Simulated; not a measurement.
## InP: a changed input and its effect

System: InP (Fm-3m, 2 atoms in the cell).
Method of run A: DFT r2SCAN, spin-orbit coupling, plane waves, PAW.

The structure derives from an entry of the Crystallography Open Database. Text and figures count atoms from 1; the logs count them from 0 in places.

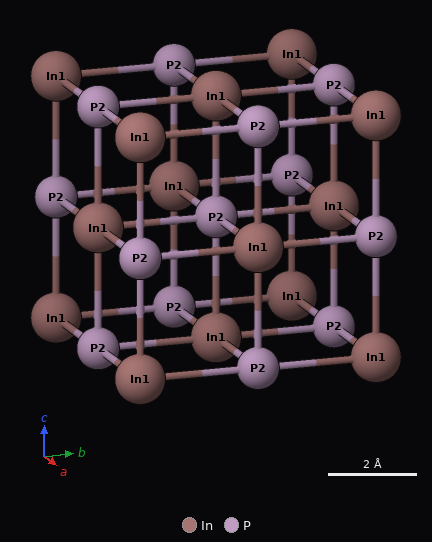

Figure 1. The structure as given in the input (ball-and-stick view of the cell 4 times as large as that of the calculation, set on its symmetry axes, seen slightly off an axis; atoms are numbered from 1 in the order of the input). Near neighbours in the crystal (not all of them lie inside the picture): In has 6 P at 2.86 Å; P has 6 In at 2.86 Å.

## Input file, run A
```yaml
crystal:
  lattice:
    - [0.0, 2.8550009661, 2.8550009661]
    - [2.8550009661, 0.0, 2.8550009661]
    - [2.8550009661, 2.8550009661, 0.0]
  atoms:
    - { symbol: In, position: [0.0, 0.0, 0.0] }
    - { symbol: P, position: [0.5, 0.5, 0.5] }
basis:
  ecutwfc: 500
  ecutrho_ratio: 4
kpoints:
  mp_grid: { grid: [6, 6, 6] }
hamiltonian:
  xc: r2scan
scf:
  occupations: { method: gaussian, width: 0.05 }
output:
  forces: true
  stress: true
  eigenvalues: true
  populations: true
  topological_invariants: true
magnetization:
  noncollinear: true
  spin_orbit: true
```

Command:
```bash
dft run input.yaml --threads 4 --pin off --max-ram 9216MiB --backend cpu --events-out ev --progress --plain --runs-dir out
```

Hardware: 4 threads of AMD EPYC (Zen 3), 189 GiB of memory available, shared host.

## Output, shortened to warnings, some set-up lines, iterations and results (run A)
```
Basis set: ecut = 500 eV, 1243 PW (Γ), exchange–correlation on 120×120×120 points (64 copies of the dense FFT grid, shifted against one another)
Symmetry: 48 space group operations + 48 with time reversal
k-points: 16 of 216
Initial density: superposition of atomic densities (chi_scale 0.1, normalization cell, long waves kept (reshape's long-wave potential 0.00 eV rms))
[...]
SCF iter   1: F=—  HF=-6361.179548 eV  |F-HF|=—  |Δ(HF+E_count)|=         —  Δρ=2.59e-2  dr2=3.49e-1  dr2_τ=1.19e-3  dr2_m=0.00e0 (ungated)  ethr=1.93e-3  |M|=0.00e0 …
SCF iter   2: F=—  HF=-6361.206020 eV  |F-HF|=—  |Δ(HF+E_count)|=   2.65e-2  Δρ=2.07e-2  dr2=2.11e-1  dr2_τ=2.61e-4  dr2_m=0.00e0 (ungated)  ethr=1.93e-3  |M|=0.00e0 …
SCF iter   3: F=—  HF=-6361.196086 eV  |F-HF|=—  |Δ(HF+E_count)|=   9.93e-3  Δρ=2.50e-3  dr2=2.33e-3  dr2_τ=2.79e-5  dr2_m=0.00e0 (ungated)  ethr=1.17e-3  |M|=0.00e0 …
SCF iter   4: F=—  HF=-6361.197467 eV  |F-HF|=—  |Δ(HF+E_count)|=   1.38e-3  Δρ=8.48e-4  dr2=3.01e-4  dr2_τ=1.47e-6  dr2_m=0.00e0 (ungated)  ethr=1.29e-5  |M|=0.00e0 …
SCF iter   5: F=—  HF=-6361.197663 eV  |F-HF|=—  |Δ(HF+E_count)|=   1.96e-4  Δρ=8.97e-5  dr2=2.87e-6  dr2_τ=2.34e-8  dr2_m=0.00e0 (ungated)  ethr=1.67e-6  |M|=0.00e0 …
SCF iter   6: F=—  HF=-6361.197670 eV  |F-HF|=—  |Δ(HF+E_count)|=   7.40e-6  Δρ=1.96e-5  dr2=1.66e-7  dr2_τ=4.26e-9  dr2_m=0.00e0 (ungated)  ethr=1.59e-8  |M|=0.00e0 …
SCF iter   7: F=-6361.197670 eV  HF=-6361.197670 eV  |F-HF|=3.66e-9  |Δ(HF+E_count)|=   1.30e-7  Δρ=4.60e-6  dr2=7.05e-9  dr2_τ=1.12e-10  dr2_m=0.00e0 (ungated)  …
SCF 1 converged in 7 iterations: F = -6361.197670 eV  dr2 = 7.05e-9
NSCF: frozen V_eff on 28 k-points
SCF converged after 7 iterations
Magnetization: |M| = 0.0000 μB,  M = (+0.0000, +0.0000, +0.0000) μB
Absolute magnetization: 0.0000 μB (∫|m|)
  site 0: m = (+0.0000, +0.0000, +0.0000) μB, |m| = 0.0000 μB  (R = 1.18 Å)
  site 1: m = (+0.0000, +0.0000, +0.0000) μB, |m| = 0.0000 μB  (R = 1.18 Å)
Free energy (F): -6361.197670 eV
Harris-Foulkes:  -6361.197670 eV  (|F-HF|=3.66e-9)
Internal energy: -6361.193632 eV  (E = F + TS)
E sigma→0 (E₀):  -6361.195651 eV
Entropy (-TS):   -0.004038 eV (-2.019 meV/atom)
Fermi energy:    7.748193 eV
--- Per-component energies (eV) ---
  E_band       = -42.334434
  E_kinetic    = 308.751640
  E_local      = -1254.843846  (includes V_loc(G=0)·N_el)
  E_nonlocal   = 401.203474
  E_hartree    = 491.128795
  E_xc         = -257.387775
  E_vxc        = -168.735184  (∫ρ·V_xc dr)
  E_paw        = -4750.764885  (= ΣΔE_a)
  E_vpaw       = -321.006519  (= ΣTr[D̂ρ^β])
  E_aug_tail   = 0.000008  (compensation charges beyond the density's cutoff)
  E_vtau       = 10.039031  (kinetic-family band-sum trace: ∫τ·v_τ [+ j·A + Jᵃ·Aᵃ] dr)
  E_ewald      = -1300.164630
  E_core_change = 0.883587  (= ΣΔE_core)
  E_smearing   = -0.004038  (= −TS)
  E_closure    = 0.000000  (closes the sum)
  Σ components = -6361.197670   (vs F -6361.197670, Δ=0.00e0)
--- Forces (eV/Å), atoms counted from 1 ---
  atom   1  In     0.00000000    -0.00000000     0.00000000
  atom   2  P      0.00000000    -0.00000000     0.00000000
  max |Σ_I F_I| component: 2.89e-29 eV/Å
--- Stress (GPa, compression-positive) ---
       -7.166420       0.000000      -0.000000
       -0.000000      -7.166420      -0.000000
       -0.000000       0.000000      -7.166420
  P = ⅓ Tr σ = -7.1664 GPa (-71.664 kbar)
--- Löwdin populations: 2 sites ---
  site symbol       q [e]
     0     In     12.6955
     1      P      5.2600
  spilling = 0.002472 (of n_electrons = 18.000000)
--- Topological invariants of the lowest 18 bands, as many as the electrons (of this functional, at the state reached) ---
  no Z2 indices: the filled and the empty bands are not found separated everywhere
  by the parities at the time-reversal-invariant momenta: Z2 = 1;(000), z4 = 1, if the filled and the empty bands are apart between them
  bands 18 and 19 are not found separated in these cells of the mesh, within one of each symmetry-equivalent set of those that the search began with, neighbours on one line: 2
    smallest gap kept 2.27e-5 eV, known to 4.6e-4 eV, at k = (0.0000, 0.4186, 0.4186) in reciprocal vectors, cells: 2
  unless the bands touch there, this mesh does not resolve the cell: use a denser kpoints.mp_grid, a higher basis.ecutwfc or a larger scf.n_extra_bands
[...]
```

For run B the input was changed thus:
```diff
-    - [0.0, 2.8550009661, 2.8550009661]
-    - [2.8550009661, 0.0, 2.8550009661]
-    - [2.8550009661, 2.8550009661, 0.0]
+    - [0.0, 2.9018125806, 2.9018125806]
+    - [2.9018125806, 0.0, 2.9018125806]
+    - [2.9018125806, 2.9018125806, 0.0]
```

Predict how the results change.

With the same functional and potentials, run B lies 59.5 meV per atom higher. The pressure goes from −7.17 to −8.96 GPa. The volume per atom goes from 23.27 to 24.43 Å³. The cell is scaled evenly with the atoms at fixed fractional positions, so −ΔP/Δ ln V estimates the bulk modulus midway between the two volumes: about 37 GPa. The number of SCF iterations is the same.

## Output, shortened to warnings, some set-up lines, iterations and results (run B)
```
Basis set: ecut = 500 eV, 1243 PW (Γ), exchange–correlation on 120×120×120 points (64 copies of the dense FFT grid, shifted against one another)
Symmetry: 48 space group operations + 48 with time reversal
k-points: 16 of 216
Initial density: superposition of atomic densities (chi_scale 0.1, normalization cell, long waves kept (reshape's long-wave potential 0.00 eV rms))
[...]
SCF iter   1: F=—  HF=-6361.060188 eV  |F-HF|=—  |Δ(HF+E_count)|=         —  Δρ=2.46e-2  dr2=3.33e-1  dr2_τ=9.34e-4  dr2_m=0.00e0 (ungated)  ethr=1.86e-3  |M|=0.00e0 …
SCF iter   2: F=—  HF=-6361.084860 eV  |F-HF|=—  |Δ(HF+E_count)|=   2.47e-2  Δρ=1.97e-2  dr2=2.02e-1  dr2_τ=2.57e-4  dr2_m=0.00e0 (ungated)  ethr=1.85e-3  |M|=0.00e0 …
SCF iter   3: F=—  HF=-6361.077202 eV  |F-HF|=—  |Δ(HF+E_count)|=   7.66e-3  Δρ=2.28e-3  dr2=2.05e-3  dr2_τ=2.65e-5  dr2_m=0.00e0 (ungated)  ethr=1.12e-3  |M|=0.00e0 …
SCF iter   4: F=—  HF=-6361.078483 eV  |F-HF|=—  |Δ(HF+E_count)|=   1.28e-3  Δρ=8.41e-4  dr2=3.19e-4  dr2_τ=1.56e-6  dr2_m=0.00e0 (ungated)  ethr=1.14e-5  |M|=0.00e0 …
SCF iter   5: F=—  HF=-6361.078700 eV  |F-HF|=—  |Δ(HF+E_count)|=   2.17e-4  Δρ=9.80e-5  dr2=3.10e-6  dr2_τ=3.38e-8  dr2_m=0.00e0 (ungated)  ethr=1.77e-6  |M|=0.00e0 …
SCF iter   6: F=—  HF=-6361.078705 eV  |F-HF|=—  |Δ(HF+E_count)|=   5.61e-6  Δρ=2.10e-5  dr2=1.70e-7  dr2_τ=3.02e-9  dr2_m=0.00e0 (ungated)  ethr=1.72e-8  |M|=0.00e0 …
SCF iter   7: F=-6361.078706 eV  HF=-6361.078706 eV  |F-HF|=5.80e-9  |Δ(HF+E_count)|=   2.34e-7  Δρ=4.53e-6  dr2=7.35e-9  dr2_τ=3.67e-11  dr2_m=0.00e0 (ungated)  …
SCF 1 converged in 7 iterations: F = -6361.078706 eV  dr2 = 7.35e-9
NSCF: frozen V_eff on 28 k-points
SCF converged after 7 iterations
Magnetization: |M| = 0.0000 μB,  M = (+0.0000, +0.0000, +0.0000) μB
Absolute magnetization: 0.0000 μB (∫|m|)
  site 0: m = (+0.0000, +0.0000, +0.0000) μB, |m| = 0.0000 μB  (R = 1.20 Å)
  site 1: m = (+0.0000, +0.0000, +0.0000) μB, |m| = 0.0000 μB  (R = 1.20 Å)
Free energy (F): -6361.078706 eV
Harris-Foulkes:  -6361.078706 eV  (|F-HF|=5.80e-9)
Internal energy: -6361.074432 eV  (E = F + TS)
E sigma→0 (E₀):  -6361.076569 eV
Entropy (-TS):   -0.004273 eV (-2.137 meV/atom)
Fermi energy:    7.132044 eV
--- Per-component energies (eV) ---
  E_band       = -52.243914
  E_kinetic    = 307.367258
  E_local      = -1285.627731  (includes V_loc(G=0)·N_el)
  E_nonlocal   = 401.053984
  E_hartree    = 501.744165
  E_xc         = -256.760895
  E_vxc        = -167.888534  (∫ρ·V_xc dr)
  E_paw        = -4750.544243  (= ΣΔE_a)
  E_vpaw       = -320.681633  (= ΣTr[D̂ρ^β])
  E_aug_tail   = 0.000008  (compensation charges beyond the density's cutoff)
  E_vtau       = 10.046219  (kinetic-family band-sum trace: ∫τ·v_τ [+ j·A + Jᵃ·Aᵃ] dr)
  E_ewald      = -1279.190565
  E_core_change = 0.883587  (= ΣΔE_core)
  E_smearing   = -0.004273  (= −TS)
  E_closure    = 0.000000  (closes the sum)
  Σ components = -6361.078706   (vs F -6361.078706, Δ=0.00e0)
--- Forces (eV/Å), atoms counted from 1 ---
  atom   1  In     0.00000000    -0.00000000    -0.00000000
  atom   2  P      0.00000000    -0.00000000    -0.00000000
  max |Σ_I F_I| component: 3.95e-29 eV/Å
--- Stress (GPa, compression-positive) ---
       -8.960834       0.000000      -0.000000
        0.000000      -8.960834      -0.000000
        0.000000       0.000000      -8.960834
  P = ⅓ Tr σ = -8.9608 GPa (-89.608 kbar)
--- Löwdin populations: 2 sites ---
  site symbol       q [e]
     0     In     12.7010
     1      P      5.2570
  spilling = 0.002336 (of n_electrons = 18.000000)
--- Topological invariants of the lowest 18 bands, as many as the electrons (of this functional, at the state reached) ---
  no Z2 indices: the filled and the empty bands are not found separated everywhere
  by the parities at the time-reversal-invariant momenta: Z2 = 1;(000), z4 = 1, if the filled and the empty bands are apart between them
  bands 18 and 19 are not found separated in these cells of the mesh, within one of each symmetry-equivalent set of those that the search began with, neighbours on one line: 2
    smallest gap kept 3.99e-4 eV, known to 4.5e-4 eV, at k = (0.0000, 0.4020, 0.4020) in reciprocal vectors, cells: 2
  unless the bands touch there, this mesh does not resolve the cell: use a denser kpoints.mp_grid, a higher basis.ecutwfc or a larger scf.n_extra_bands
[...]
```

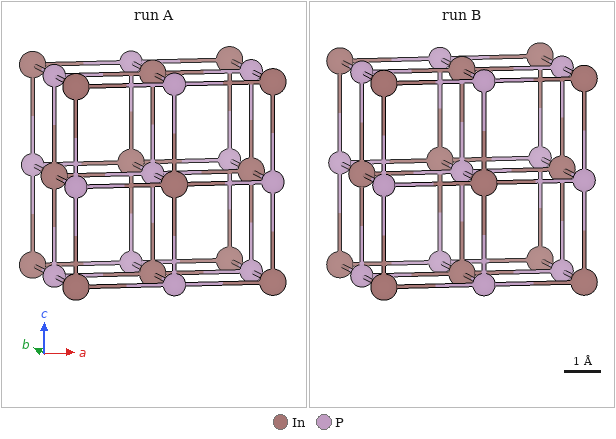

Figure 2. The two input geometries at one scale (ball-and-stick view of the cell 4 times as large as that of the calculation, set on its symmetry axes, seen slightly off an axis). The atoms keep their places relative to the cell (all moves are under 0.005 Å). The volume changes by +5.0 %, with a = b = c 5.710 → 5.804 Å (+1.6 %). Among the contacts that change: In–P 2.855 → 2.902 Å.

## The two runs side by side

| quantity | run A | run B |
| --- | --- | --- |
| outcome | converged | converged |
| free energy per atom (eV) | −3180.5988 | −3180.5394 |
| energy per atom, smearing taken to zero (eV) | −3180.5978 | −3180.5383 |
| gap on the mesh (eV) | 0.00 | 0.00 |
| net moment of the cell (μB) | 0.00 | 0.00 |
| absolute moment of the cell (μB) | 0.00 | 0.00 |
| pressure (GPa) | −7.17 | −8.96 |
| volume per atom (Å³) | 23.27 | 24.43 |
| largest force (eV/Å) | 0.000 | 0.000 |
| SCF iterations | 7 | 7 |
| irreducible k-points | 16 | 16 |
| plane waves at Γ | 1243 | 1243 |
| wall time (shared host) | 48 s | 47 s |

For run A: The cell is under a tension of 7.2 GPa at this level, so it is not at its equilibrium volume. For run B: The cell is under a tension of 9.0 GPa at this level, so it is not at its equilibrium volume.
